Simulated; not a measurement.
## Geometry relaxation, with input and output: VSe (part 1 of 2)

System: VSe (P6₃/mmc, 4 atoms in the cell).
Method: DFT LDA, scalar-relativistic, plane waves, PAW, spin-polarised.

The structure derives from an entry of the Crystallography Open Database. It belongs to a series of runs on one base structure; here: volume 14.916 Å³/atom. Figures and captions count atoms from 1; the log counts them from 0 in places.

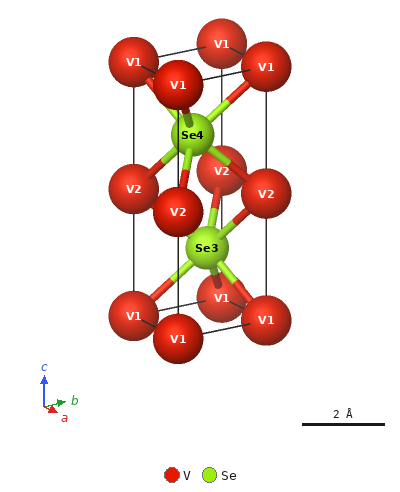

Fig. 1: The structure as given in the input (ball-and-stick view of the cell of the calculation, seen slightly off an axis; atoms are numbered from 1 in the order of the input). An atom can appear more than once, as a periodic image. Near neighbours in the periodic cell (some may lie outside the picture): V has 6 Se at 2.48 Å; Se has 6 V at 2.48 Å.

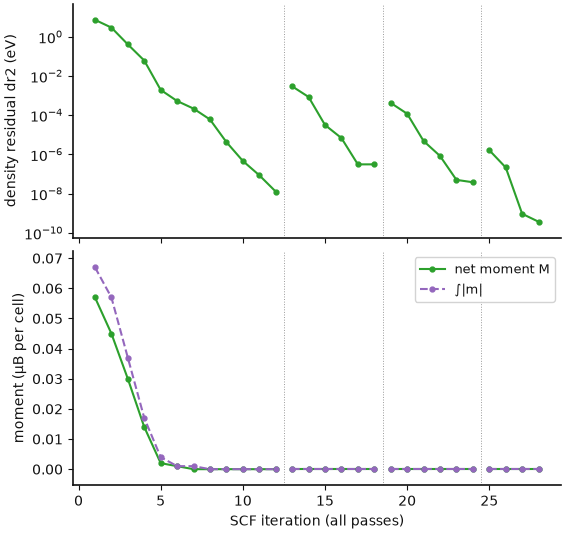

Fig. 2: Convergence of the self-consistent field: density residual dr2 and magnetic moment against the SCF iteration. The dotted lines part the SCF passes of the relaxation: geometry steps, rejected trials and re-solves on a re-selected basis. The passes take 12, 6, 6 and 4 iterations. The net moment stays at 0.0 μB per cell, and ∫|m| falls to zero.

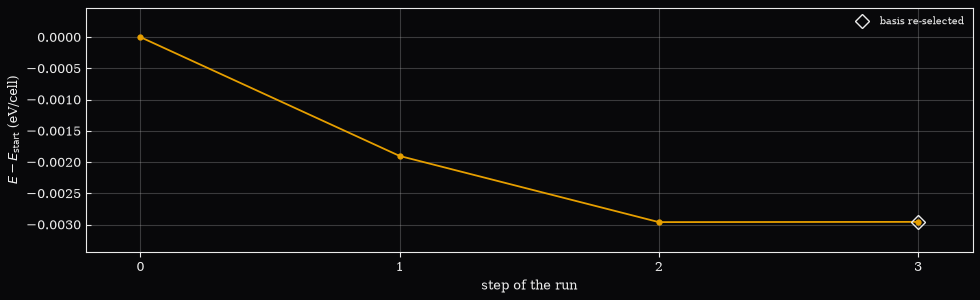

Fig. 3: Progress of the relaxation, step by step (the first geometry is step 0 here and step 1 in the log).

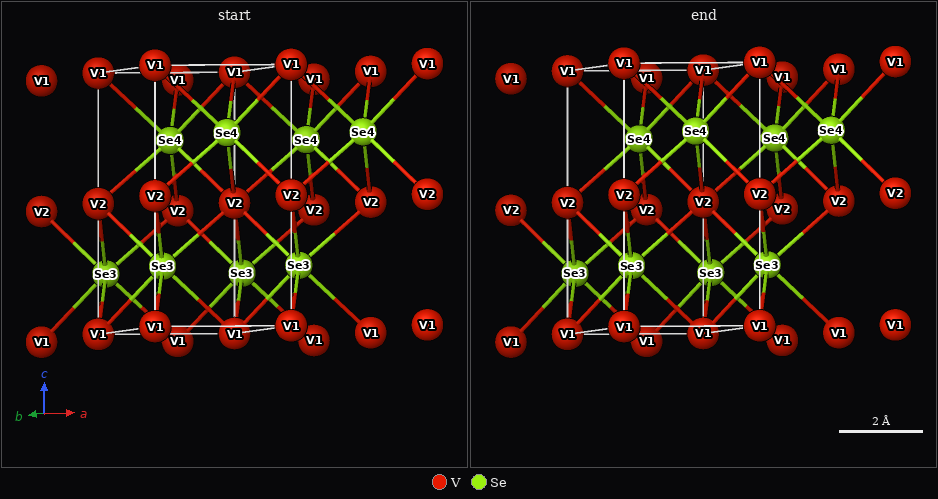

Fig. 4: Before (left) and after (right) the relaxation, at one scale (ball-and-stick view of the cell of the calculation, repeated 2 × 2 × 1, seen at an oblique angle). After 2 geometry steps the energy has fallen by 3.0 meV per cell of the calculation. All forces vanish by symmetry, so only the cell relaxes. Pressure: −2.77 GPa at the start and −3.09 GPa at the end. The atoms keep their places relative to the cell (all moves are under 0.005 Å). The drawn cell changes at constant volume: a = b 3.302 → 3.289 Å (−0.4 %), c 6.317 → 6.367 Å (+0.8 %). The space group stays P6_3/mmc (No. 194). A last SCF at the same geometry on a re-selected plane-wave basis shifts the energy by +0.0 meV per cell of the calculation. (Atoms are counted from 1 in the order of the input.)

The input and output of the run follow.

Input file
```yaml
crystal:
  lattice:
    - [3.3023987322, 0.0, 0.0]
    - [-1.6511993661, 2.8599611955, 0.0]
    - [0.0, 0.0, 6.3173200438]
  atoms:
    - { symbol: V, position: [0.0, 0.0, 0.0], spin: 0.05 }
    - { symbol: V, position: [0.0, 0.0, 0.5], spin: 0.05 }
    - { symbol: Se, position: [0.3333333333, 0.6666666667, 0.25] }
    - { symbol: Se, position: [0.6666666667, 0.3333333333, 0.75] }
basis:
  ecutwfc: 420
  ecutrho_ratio: 4
kpoints:
  mp_grid: { grid: [8, 8, 4] }
hamiltonian:
  xc: lda
scf:
  occupations: { method: gaussian, width: 0.05 }
output:
  forces: true
  stress: true
  eigenvalues: true
  populations: true
magnetization:
  spin_polarized: true
relax:
  f_tol: 0.04
  max_steps: 40
  cell: { stress_tol: 0.4, fix: [volume] }
```

Launch command:
```bash
dft run input.yaml --threads 4 --pin off --max-ram 8192MiB --backend cpu --events-out ev --progress --plain --runs-dir out
```

The program's output
```
Engine: dft, aarch64-unknown-linux-gnu
Pseudopotentials: kind: paw
Pseudopotential: V, paw, valence charge 13, recommended cutoff 420 eV (normal), V.paw
Pseudopotential: Se, paw, valence charge 16, recommended cutoff 420 eV (normal), Se.paw
Functional definition: SPW92
  exchange = slater_x
  correlation = pw_c
Crystal: 4 atoms, lattice volume = 59.665 Å³
Basis set: ecut = 420 eV, 1161 PW (Γ)
Bands: 35, of which v1, the nominal top of the filled ones, is band 29 counted from 1 (28 counted from 0)
Symmetry: 24 space group operations
Space group: P63/mmc (ITA 194), of the structure as read, at distance tolerance 3.9e-5 Å
Magnetic group: BNS 194.263 (UNI 1493), of the structure as read, at distance tolerance 3.9e-5 Å
k-points: 30 of 256
Non-local potential: V, projectors of the file, l = 0: 3, l = 1: 2, l = 2: 3, l = 3: 1
Non-local potential: Se, projectors of the file, l = 0: 2, l = 1: 2, l = 2: 3, l = 3: 1
PAW form: soft (Blöchl's): semilocal exchange-correlation on the pseudo side does not see the compensation charge
PAW frozen core: V, regenerated for the run's functional, and the local potential with it (the file was generated under x = pbe(κ = 0.804, μ = 0.2195149727645171), c = pbe(β = 0.06672455060314922))
PAW frozen core: Se, regenerated for the run's functional, and the local potential with it (the file was generated under x = pbe(κ = 0.804, μ = 0.2195149727645171), c = pbe(β = 0.06672455060314922))
PAW one-centre angular grid: V, 590 points (default); XC on 64 Gauss nodes
PAW one-centre angular grid: Se, 590 points (default); XC on 64 Gauss nodes
Initial density: superposition of atomic densities (chi_scale 0.1, normalization cell, long waves kept (reshape's long-wave potential 0.00 eV rms))
Starting moments: Σ|m| = 0.1 μB on 2 of 4 sites
Initial wavefunctions: pseudopotential atomic-orbital guess
Functional: x = slater, c = lda
SCF iter   1: F=—  HF=-16486.291112 eV  |F-HF|=—  |Δ(HF+E_count)|=         —  Δρ=4.75e-2 (↑4.64e-2 ↓4.75e-2)  dr2=7.31e0  dr2_m=3.71e-4  M=0.057 μB ∫|m|=0.067 μB  β_m=0.30  ethr=3.10e-3  ⟨swp⟩=4.7  Hψ=6736  notcnv=0
Mixer restart at iter 1: flushing history
preconditioner: auto → Kerker (q_TF=auto, 2.715 Å⁻¹)  [metal: Δε(μ)=0.030 eV  Ē_g=7.150 eV  σ=0.050 eV  W_gap=0.33  n_scr=22 (ndim 8)  ℏωp=22.5 eV  f_vac=0.000  D(μ)=2.48/eV (n_scr^D=22)]
spin=Collinear: Kerker preconditioning applied to the charge; magnetization (m = ρ↑ − ρ↓) channel mixes plain (no charge-response kernel on spin).
SCF iter   2: F=—  HF=-16488.947349 eV  |F-HF|=—  |Δ(HF+E_count)|=    2.66e0  Δρ=2.82e-2 (↑2.72e-2 ↓2.82e-2)  dr2=2.94e0  dr2_m=4.18e-4  M=0.045 μB ∫|m|=0.057 μB  β_m=0.49  ethr=3.10e-3  ⟨swp⟩=2.5  Hψ=3416  notcnv=0  defer=68
SCF iter   3: F=—  HF=-16490.004036 eV  |F-HF|=—  |Δ(HF+E_count)|=    1.06e0  Δρ=1.05e-2 (↑1.02e-2 ↓1.05e-2)  dr2=4.09e-1  dr2_m=1.98e-4  M=0.030 μB ∫|m|=0.037 μB  β_m=0.66  ethr=3.10e-3  ⟨swp⟩=2.0  Hψ=3055  notcnv=0  defer=68
SCF iter   4: F=—  HF=-16489.768559 eV  |F-HF|=—  |Δ(HF+E_count)|=   2.35e-1  Δρ=5.72e-3 (↑5.72e-3 ↓5.25e-3)  dr2=6.13e-2  dr2_m=4.22e-5  M=0.014 μB ∫|m|=0.017 μB  β_m=0.83  ethr=7.05e-4  ⟨swp⟩=2.4  Hψ=3556  notcnv=0  defer=63
SCF iter   5: F=—  HF=-16489.849520 eV  |F-HF|=—  |Δ(HF+E_count)|=         —  Δρ=1.03e-3 (↑1.03e-3 ↓8.56e-4)  dr2=1.95e-3  dr2_m=7.90e-5  M=0.002 μB ∫|m|=0.004 μB  β_m=0.83  ethr=1.06e-4  ⟨swp⟩=3.0  Hψ=4160  notcnv=0  defer=63
Mixer restart at iter 5: flushing history
SCF iter   6: F=—  HF=-16489.848814 eV  |F-HF|=—  |Δ(HF+E_count)|=   7.06e-4  Δρ=4.52e-4 (↑3.75e-4 ↓4.52e-4)  dr2=5.31e-4  dr2_m=7.96e-6  M=0.001 μB ∫|m|=0.001 μB  β_m=0.78  ethr=3.37e-6  ⟨swp⟩=2.0  Hψ=3840  notcnv=0  defer=63
SCF iter   7: F=—  HF=-16489.848551 eV  |F-HF|=—  |Δ(HF+E_count)|=   2.63e-4  Δρ=2.57e-4 (↑2.55e-4 ↓2.57e-4)  dr2=2.17e-4  dr2_m=1.70e-6  M=0.000 μB ∫|m|=0.001 μB  β_m=0.89  ethr=9.16e-7  ⟨swp⟩=2.0  Hψ=3713  notcnv=0  defer=63
SCF iter   8: F=—  HF=-16489.848507 eV  |F-HF|=—  |Δ(HF+E_count)|=   4.48e-5  Δρ=1.88e-4 (↑1.88e-4 ↓1.42e-4)  dr2=6.06e-5  dr2_m=1.18e-6  M=0.000 μB ∫|m|=0.000 μB  β_m=0.83  ethr=3.74e-7  ⟨swp⟩=2.1  Hψ=2432  notcnv=0  defer=63
SCF iter   9: F=—  HF=-16489.848497 eV  |F-HF|=—  |Δ(HF+E_count)|=   9.20e-6  Δρ=3.98e-5 (↑3.98e-5 ↓3.82e-5)  dr2=4.26e-6  dr2_m=4.06e-8  M=0.000 μB ∫|m|=0.000 μB  β_m=0.85  ethr=1.04e-7  ⟨swp⟩=2.5  Hψ=3172  notcnv=0  defer=63
SCF iter  10: F=—  HF=-16489.848496 eV  |F-HF|=—  |Δ(HF+E_count)|=   1.21e-6  Δρ=1.31e-5 (↑1.27e-5 ↓1.31e-5)  dr2=4.66e-7  dr2_m=9.66e-11  M=-0.000 μB ∫|m|=0.000 μB  β_m=0.86  ethr=7.34e-9  ⟨swp⟩=2.1  Hψ=2900  notcnv=0  defer=63
SCF iter  11: F=—  HF=-16489.848496 eV  |F-HF|=—  |Δ(HF+E_count)|=   1.25e-7  Δρ=6.40e-6 (↑6.40e-6 ↓6.01e-6)  dr2=8.69e-8  dr2_m=2.21e-11  M=-0.000 μB ∫|m|=0.000 μB  β_m=0.93  ethr=8.04e-10  ⟨swp⟩=2.1  Hψ=3219  notcnv=0  defer=63
SCF iter  12: F=-16489.848496 eV  HF=-16489.848496 eV  |F-HF|=1.09e-8  |Δ(HF+E_count)|=   3.12e-8  Δρ=2.29e-6 (↑2.29e-6 ↓2.18e-6)  dr2=1.28e-8  dr2_m=2.74e-12  M=-0.000 μB ∫|m|=0.000 μB  ethr=1.50e-10  ⟨swp⟩=6.3  Hψ=7212  notcnv=0
the search or the solves at the SCF's close seem to have found levels that the self-consistency loop had missed (the run counts 1). By its estimate they hold under 1e-12 electrons; where the run keeps them, the occupations were computed again with them
WARN: the starting moments were not kept: the SCF closed with an absolute magnetisation of 1.9e-6 μB, where they sum to 0.1 μB in size (2 sites). That is at most 0.1 of that sum. Measured as dr2_m measures the in/out step, that magnetisation stands 1.3e-12 eV from none, at or under the dr2_threshold of 1.0e-7 eV: it is no larger than a step whose dr2_m would equal this threshold. The system may hold no moment; this SCF shows only that its start led to no more than that. To try another start: raise the starting moments (crystal.atoms[].spin, magnetization.per_species, magnetization.initial_magnetization, or on a non-collinear deck that types none of these the spinor_matrix: blocks that start its atoms; where the total moment is fixed, keep their sum and leave initial_magnetization as it is; typed ones take the place of any that the run laid by itself, positive ones on a crystal's lanthanoids without a Hubbard term where scf.initial_density.shell_occupations: [] is typed) or, if the notice of its spin-set hold's release reads "site moments contracting" or "site moments show no strong build", lengthen the hold (scf.mixing.spin_hold: { on: { confirm: 4 } }). Each may lead to a state that holds a moment. A second SCF, from the converged charge density, with the starting moments and any scf.initial_density.shell_occupations laid on it anew, would have followed, and was not run: the deck does not ask for one (magnetization.retry_lost_moments is false, the default). To let it run, set magnetization.retry_lost_moments: true and run the deck again, where that key's refused combinations let it; where memory then withholds it, that run's warning says so.
SCF 1 converged in 12 iterations: F = -16489.848496 eV  dr2 = 1.28e-8
  greatest PAW one-centre occupation: 1.000 electrons in one spin orbital (limit 2), on the Se atom at site 3 (counted from 0), in its partial waves of l = 2
relax step   1: F+E_penalty+E_count = -16489.84849602 eV  Δ(F+E_penalty+E_count) = +0.000e0 eV  max|allowed force component| = 6.418e-17 eV/Å  Δτ_max = 0.0000 Å  P = -2.774 GPa  Ω = 59.665 Å³  fix = [volume]  reactions: volume -2.774 GPa  (12 SCF iters, dr2 threshold 1.00e-7 eV, accepted)
Initial density: handed on by an earlier stage of this run
Starting moments: Σ|m| = 0.1 μB on 2 of 4 sites; this step starts from the density that it was given
Initial wavefunctions: those handed on with the density
iter 1 solved again at ethr=5.26e-6 eV; its pass at ethr=3.10e-3 eV (dr2=3.05e-3 eV) is discarded
SCF iter   1: F=—  HF=-16489.851161 eV  |F-HF|=—  |Δ(HF+E_count)|=         —  Δρ=9.80e-4 (↑9.45e-4 ↓9.80e-4)  dr2=2.97e-3  dr2_m=3.83e-7  M=-0.000 μB ∫|m|=0.000 μB  β_m=0.65  ethr=5.26e-6  ⟨swp⟩=2.0  Hψ=9976  notcnv=0
preconditioner: auto → Resta (q_TF=auto, 2.715 Å⁻¹)  ε∞=11.2  [insulator: Δε(μ)=0.136 eV  Ē_g=7.045 eV  σ=0.050 eV  W_gap=0.75  n_scr=22 (ndim 8)  ℏωp=22.5 eV  f_vac=0.000  D(μ)=1.96/eV (n_scr^D=22)  ε∞_Penn≈11.2]
spin=Collinear: Resta preconditioning applied to the charge; magnetization (m = ρ↑ − ρ↓) channel mixes plain (no charge-response kernel on spin).
SCF iter   2: F=—  HF=-16489.850553 eV  |F-HF|=—  |Δ(HF+E_count)|=   6.08e-4  Δρ=4.73e-4 (↑4.59e-4 ↓4.73e-4)  dr2=8.55e-4  dr2_m=8.10e-8  M=-0.000 μB ∫|m|=0.000 μB  β_m=0.65  ethr=5.12e-6  ⟨swp⟩=1.8  Hψ=2307  notcnv=0
SCF iter   3: F=—  HF=-16489.850387 eV  |F-HF|=—  |Δ(HF+E_count)|=   1.66e-4  Δρ=1.35e-4 (↑1.33e-4 ↓1.35e-4)  dr2=3.18e-5  dr2_m=7.42e-10  M=-0.000 μB ∫|m|=0.000 μB  β_m=0.75  ethr=1.47e-6  ⟨swp⟩=2.0  Hψ=2776  notcnv=0
SCF iter   4: F=—  HF=-16489.850399 eV  |F-HF|=—  |Δ(HF+E_count)|=   1.18e-5  Δρ=5.43e-5 (↑5.38e-5 ↓5.43e-5)  dr2=6.85e-6  dr2_m=8.03e-11  M=-0.000 μB ∫|m|=0.000 μB  β_m=0.75  ethr=5.48e-8  ⟨swp⟩=2.0  Hψ=3732  notcnv=0
SCF iter   5: F=—  HF=-16489.850397 eV  |F-HF|=—  |Δ(HF+E_count)|=   1.44e-6  Δρ=1.55e-5 (↑1.55e-5 ↓1.55e-5)  dr2=3.11e-7  dr2_m=1.14e-11  M=0.000 μB ∫|m|=0.000 μB  β_m=0.87  ethr=1.18e-8  ⟨swp⟩=2.0  Hψ=3738  notcnv=0
SCF iter   6: F=-16489.850398 eV  HF=-16489.850399 eV  |F-HF|=2.87e-7  |Δ(HF+E_count)|=   1.27e-6  Δρ=9.48e-6 (↑9.46e-6 ↓9.48e-6)  dr2=3.12e-7  dr2_m=1.98e-12  M=0.000 μB ∫|m|=0.000 μB  ethr=5.36e-10  ⟨swp⟩=2.1  Hψ=7005  notcnv=0
the starting moments were not kept: the SCF closed with an absolute magnetisation of 8.3e-7 μB, where they sum to 0.1 μB in size (2 sites). That is at most 0.1 of that sum. Measured as dr2_m measures the in/out step, that magnetisation stands 7.3e-14 eV from none, at or under the dr2_threshold of 4.0e-7 eV: it is no larger than a step whose dr2_m would equal this threshold.
SCF 2 converged in 6 iterations: F = -16489.850398 eV  dr2 = 3.12e-7
```

Run time: the LDA fixed-volume relaxation behind this (4 atoms in its input) took 7.1 s on 4 threads of Arm Neoverse V2, with a peak memory of 0.45 GiB. The host was shared, so the time is rough. The program was a development build.
